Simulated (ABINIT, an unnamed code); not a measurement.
# Quasiparticle gap of NaHO (P4/nmm) in ABINIT

Aim: the G0W0 gap of NaHO (P4/nmm) on LDA, step by step.

Main program and level: ABINIT 10.8.3; LDA and many-body steps on it, plane waves.

### Step 1. Starting point

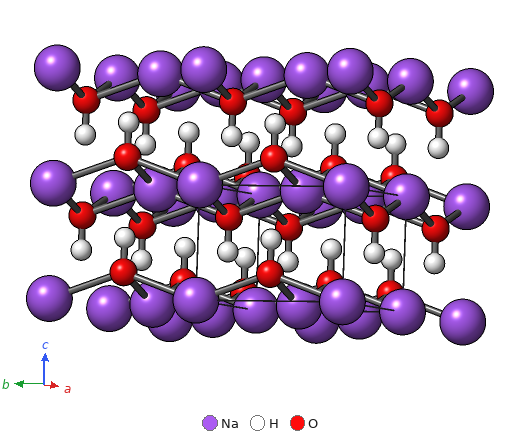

The starting structure, seen from a free direction (sodium purple, hydrogen white, oxygen red). 2×2×2 cells are drawn. Some periodic images of atoms are drawn too.

The cell and positions are those that the Materials Project relaxed with its own functionals (PBE, PBE+U or r2SCAN), kept fixed.

### Step 2. Ground state

This step: ABINIT 10.8.3; DFT, LDA, plane waves, norm-conserving pseudopotentials.

The ground-state density comes first.

The input, run.abi:

```
acell 3*1.0 Angstrom
rprim 
  4.410346716200 0.000000000000 0.000000000000
  0.000000000000 4.410346716200 0.000000000000
  0.000000000000 0.000000000000 3.215392708200
ntypat 3
znucl 11 1 8
natom 6
typat 1 1 2 2 3 3
xred 
  0.000000000000 0.000000000000 0.000000000000
  0.500000000000 0.500000000000 0.000000000000
  0.000000000000 0.500000000000 0.535675870000
  0.500000000000 0.000000000000 0.464324130000
  0.000000000000 0.500000000000 0.235235840000
  0.500000000000 0.000000000000 0.764764160000
pp_dirpath "pseudos"
pseudos "Na.upf, H.upf, O.upf"
ecut 38
ngkpt 6 6 6
nshiftk 1
shiftk 0 0 0
kptopt 1
chksymbreak 0
nband 23
occopt 1
tolvrs 1e-10
nstep 60
prtwf 0
optforces 0
optstress 0
indata_prefix "in"
outdata_prefix "out"
tmpdata_prefix "tmp"
```

Run with:

```console
$ OMP_NUM_THREADS=1 mpirun -n 4 abinit run.abi > log
```

Numbers of over 12 decimals in the logs are rounded to 6 here.

The log of the run:

```text
.Version 10.8.3 of ABINIT. v10.8.2 released Aug 2026.

 Symmetries : space group P4/n m m (#129); Bravais tP (primitive tetrag.)
================================================================================
 Values of the parameters that define the memory need of the present run
     intxc =       0    ionmov =       0      iscf =       7    lmnmax =       5
     lnmax =       5     mgfft =      48  mpssoang =       3    mqgrid =    3001
     natom =       6  nloc_mem =       1    nspden =       1   nspinor =       1
    nsppol =       1      nsym =      16    n1xccc =    2501    ntypat =       3
    occopt =       1   xclevel =       1
-    mband =          23        mffmem =           1         mkmem =          10
       mpw =        4757          nfft =       82944          nkpt =          40
================================================================================
  Rough estimation (10% accuracy) of disk space for files :
================================================================================

--------------------------------------------------------------------------------
------------- Echo of variables that govern the present computation ------------
--------------------------------------------------------------------------------
 -outvars: echo values of preprocessed input variables --------
            acell      1.8897261259E+00  1.8897261259E+00  1.8897261259E+00 Bohr

      chksymbreak           0
             ecut      3.80000000E+01 Hartree
-          fftalg         312

              ixc       -1012
              kpt      0.00000000E+00  0.00000000E+00  0.00000000E+00
                       1.66666667E-01  0.00000000E+00  0.00000000E+00
                       3.33333333E-01  0.00000000E+00  0.00000000E+00
                       5.00000000E-01  0.00000000E+00  0.00000000E+00
                       1.66666667E-01  1.66666667E-01  0.00000000E+00
                       3.33333333E-01  1.66666667E-01  0.00000000E+00
                       5.00000000E-01  1.66666667E-01  0.00000000E+00
                       3.33333333E-01  3.33333333E-01  0.00000000E+00
                       5.00000000E-01  3.33333333E-01  0.00000000E+00
   [... 29 further rows ...]
                       5.00000000E-01  3.33333333E-01  5.00000000E-01
                       5.00000000E-01  5.00000000E-01  5.00000000E-01
         kptrlatt        6    0    0      0    6    0      0    0    6
          kptrlen      3.64572696E+01
P           mkmem          10
            natom           6
            nband          23
            ngfft          48      48      36
             nkpt          40
            nstep          60
             nsym          16
           ntypat           3
              occ      2.000000  2.000000  2.000000  2.000000  2.000000  2.000000
                       2.000000  2.000000  2.000000  2.000000  2.000000  2.000000
                       2.000000  2.000000  2.000000  2.000000  0.000000  0.000000
                       0.000000  0.000000  0.000000  0.000000  0.000000
        optforces           0
        optstress           0
            prtwf           0
            rprim      4.4103467162E+00  0.0000000000E+00  0.0000000000E+00
[...]
spgroup         129

           tolvrs      1.00000000E-10

             xred      0.0000000000E+00  0.0000000000E+00  0.0000000000E+00
[...]
znucl       11.00000    1.00000    8.00000

================================================================================

 chkinp: Checking input parameters for consistency.

================================================================================
== DATASET  1 ==================================================================
-   mpi_nproc: 4, omp_nthreads: 1 (-1 if OMP is not activated)

--- !DatasetInfo
iteration_state: {dtset: 1, }
dimensions: {natom: 6, nkpt: 40, mband: 23, nsppol: 1, nspinor: 1, nspden: 1, mpw: 4757, }
cutoff_energies: {ecut:  38.0, pawecutdg:  -1.0, }
electrons: {nelect:   3.20000000E+01, charge:   0.00000000E+00, occopt:   1.00000000E+00, tsmear:   1.00000000E-02, }

 Real(R)+Recip(G) space primitive vectors, cartesian coordinates (Bohr,Bohr^-1):
 R(1)=  8.3343474  0.0000000  0.0000000  G(1)=  0.1199854  0.0000000  0.0000000
 R(2)=  0.0000000  8.3343474  0.0000000  G(2)=  0.0000000  0.1199854  0.0000000
 R(3)=  0.0000000  0.0000000  6.0762116  G(3)=  0.0000000  0.0000000  0.1645762
 Unit cell volume ucvol=  4.2206184E+02 bohr^3
 Angles (23,13,12)=  9.00000000E+01  9.00000000E+01  9.00000000E+01 degrees

 getcut: wavevector=  0.0000  0.0000  0.0000  ngfft=  48  48  36
         ecut(hartree)=     38.000   => boxcut(ratio)=   2.07545

--- Pseudopotential description ------------------------------------------------
- Na Generated using ONCVPSP code by D. R. Hamann
- 11.00000   9.00000  180309                  znucl, zion, pspdat
12 -1012 1 -1 1968                            pspcod,pspxc,lmax,lloc,mmax
     nproj     2     2     0
  pspatm : epsatm=    9.37365322
         --- l  ekb(1:nproj) -->
[...]
pspatm: atomic psp has been read  and splines computed

- H Generated using ONCVPSP code by D. R. Hamann
-  1.00000   1.00000  180309                  znucl, zion, pspdat
12 -1012 1 -1 1180                            pspcod,pspxc,lmax,lloc,mmax
     nproj     2     1     0
  pspatm : epsatm=    0.35439867
         --- l  ekb(1:nproj) -->
[...]
1   -0.275071
 pspatm: atomic psp has been read  and splines computed

- O Generated using ONCVPSP code by D. R. Hamann
-  8.00000   6.00000  201201                  znucl, zion, pspdat
12 -1012 2 -1 926                             pspcod,pspxc,lmax,lloc,mmax
     nproj     2     2     1
  pspatm : epsatm=    6.27558587
         --- l  ekb(1:nproj) -->
[...]
2   -1.033686
 pspatm: atomic psp has been read  and splines computed

   1.02423282E+03                                ecore*ucvol(ha*bohr**3)
--------------------------------------------------------------------------------

_setup2: Arith. and geom. avg. npw (full set) are    4722.764    4722.748

================================================================================

--- !BeginCycle
iteration_state: {dtset: 1, }
solver: {iscf: 7, nstep: 60, nline: 4, wfoptalg: 0, }
tolerances: {tolvrs: 1.00E-10, }

     iter   Etot(hartree)      deltaE(h)  residm     vres2
 ETOT  1  -125.19506321610    -1.252E+02 8.089E-02 9.773E+02
 ETOT  2  -125.12717518746     6.789E-02 3.785E-03 1.059E+03
 ETOT  3  -125.51607576536    -3.889E-01 5.244E-03 3.274E+01
 ETOT  4  -125.52469024689    -8.614E-03 1.774E-04 1.087E+00
 ETOT  5  -125.52499882090    -3.086E-04 9.002E-05 2.225E-02
 ETOT  6  -125.52500598771    -7.167E-06 2.746E-05 3.467E-03
 ETOT  7  -125.52500677368    -7.860E-07 6.237E-05 1.950E-05
 ETOT  8  -125.52500677663    -2.948E-09 1.981E-05 1.692E-06
 ETOT  9  -125.52500677710    -4.730E-10 4.312E-05 5.109E-08
 ETOT 10  -125.52500677711    -1.236E-11 1.345E-05 6.037E-10
 ETOT 11  -125.52500677711     3.567E-12 2.831E-05 4.761E-11

 At SCF step   11       vres2   =  4.76E-11 < tolvrs=  1.00E-10 =>converged.

--- !ResultsGS
iteration_state: {dtset: 1, }
comment   : Summary of ground state results
lattice_vectors:
- [  8.3343474,   0.0000000,   0.0000000, ]
- [  0.0000000,   8.3343474,   0.0000000, ]
- [  0.0000000,   0.0000000,   6.0762116, ]
lattice_lengths: [   8.33435,    8.33435,    6.07621, ]
lattice_angles: [ 90.000,  90.000,  90.000, ] # degrees, (23, 13, 12)
lattice_volume:   4.2206184E+02
convergence: {deltae:  3.567E-12, res2:  4.761E-11, residm:  2.831E-05, diffor:  0.000E+00, }
etotal    :  -1.25525007E+02
entropy   :   0.00000000E+00
fermie    :  -2.23182530E-02
cartesian_stress_tensor: null
pressure_GPa: null
xred      :
- [  0.0000E+00,   0.0000E+00,   0.0000E+00, Na]
- [  5.0000E-01,   5.0000E-01,   0.0000E+00, Na]
- [  0.0000E+00,   5.0000E-01,   5.3568E-01,  H]
- [  5.0000E-01,   0.0000E+00,   4.6432E-01,  H]
- [  0.0000E+00,   5.0000E-01,   2.3524E-01,  O]
- [  5.0000E-01,   0.0000E+00,   7.6476E-01,  O]
cartesian_forces: null
force_length_stats: {min: null, max: null, mean: null, }

 Integrated electronic density in atomic spheres:
 ------------------------------------------------
 Atom  Sphere_radius  Integrated_density
[...]
================================================================================

 ----iterations are completed or convergence reached----

 Mean square residual over all n,k,spin=   33.656E-09; max=  28.308E-06
 reduced coordinates (array xred) for    6 atoms
[...]
0.500000000000      0.500000000000      0.000000000000
       0.000000000000      0.500000000000      0.535675870000
       0.500000000000      0.000000000000      0.464324130000
       0.000000000000      0.500000000000      0.235235840000
       0.500000000000      0.000000000000      0.764764160000
 rms dE/dt=  0.0000E+00; max dE/dt=  0.0000E+00; dE/dt below (all hartree)
    1       0.000000000000      0.000000000000      0.000000000000
    2       0.000000000000      0.000000000000      0.000000000000
    3       0.000000000000      0.000000000000      0.000000000000
    4       0.000000000000      0.000000000000      0.000000000000
    5       0.000000000000      0.000000000000      0.000000000000
    6       0.000000000000      0.000000000000      0.000000000000

 cartesian coordinates (angstrom) at end:
    1      0.000000     0.000000     0.000000
    2      2.205173     2.205173     0.000000
    3      0.000000     2.205173     1.722408
    4      2.205173     0.000000     1.492984
    5      0.000000     2.205173     0.756376
    6      2.205173     0.000000     2.459017
 length scales=  1.889726125908  1.889726125908  1.889726125908 bohr
              =  1.000000000000  1.000000000000  1.000000000000 angstroms
 prteigrs : about to open file out_EIG
 Fermi (or HOMO) energy (hartree) =  -0.02232   Average Vxc (hartree)=  -0.34635
 Eigenvalues (hartree) for nkpt=  40  k points:
 kpt#   1, nband= 23, wtk=  0.00463, kpt=  0.0000  0.0000  0.0000 (reduced coord)
  -1.79506   -1.79444   -0.78697   -0.78647   -0.78647   -0.78572   -0.78240   -0.78240
  -0.63984   -0.62653   -0.14476   -0.13445   -0.06807   -0.06807   -0.02403   -0.02403
   0.09507    0.24510    0.28894    0.40403    0.40403    0.40726    0.42807
 prteigrs : prtvol=0 or 1, do not print more k-points.

--- !EnergyTerms
iteration_state     : {dtset: 1, }
comment             : Components of total free energy in Hartree
kinetic             :  7.89289712747710E+01
hartree             :  4.35666350575782E+01
xc                  : -2.23692993670111E+01
Ewald energy        : -6.96910943523359E+01
psp_core            :  2.42673635685590E+00
local_psp           : -1.23055741859423E+02
non_local_psp       : -3.53312138875425E+01
total_energy        : -1.25525006777108E+02
total_energy_eV     : -3.41570944294126E+03
band_energy         : -2.01915962605980E+01

== END DATASET(S) ==============================================================
================================================================================

 -outvars: echo values of variables after computation  --------
           etotal     -1.2552500678E+02
            nband          23
             nkpt          40
          spgroup         129
 [... the other variables as echoed above ...]

 Calculation completed.
```

It took 33 s on 4 MPI ranks of Arm Neoverse V2, shared host; peak memory 0.41 GiB.

This step gave:

* total energy: -3415.7094 eV
* gap: 3.194 eV
* k of the valence top: 0.5, 0.5, 0
* k of the conduction bottom: 0, 0, 0
* least direct gap: 3.241 eV

The gap is indirect, with the least direct gap 0.05 eV higher.

(Part 1 of 3 ends here.)

[Paths, hosts, dates, memory and timing lines, banners, echoed tables and standing remarks are left out of the program output.]

[Logs are printed without paths, hosts, clocks, repeated set-up lines and the standing remarks that a program may print on its own settings, such as how far it seeks lower states.]

[Runs of the session that timed out or met a known fault of the program may be left out.]

[Hosts, paths, dates, database ids (printed as entryN), source tags and the programs' standing remarks are cut or masked in the printed files.]

[G0W0 gaps are taken among the corrected bands and points alone; a level outside them can change the order at an edge.]

[Where the unnamed code stands beside ABINIT at settings called matched, ABINIT's density can come from a denser mesh and the files from another edition; pairs whose starting gaps differed by over 0.03 eV were left out, so agreement reads better than it is.]
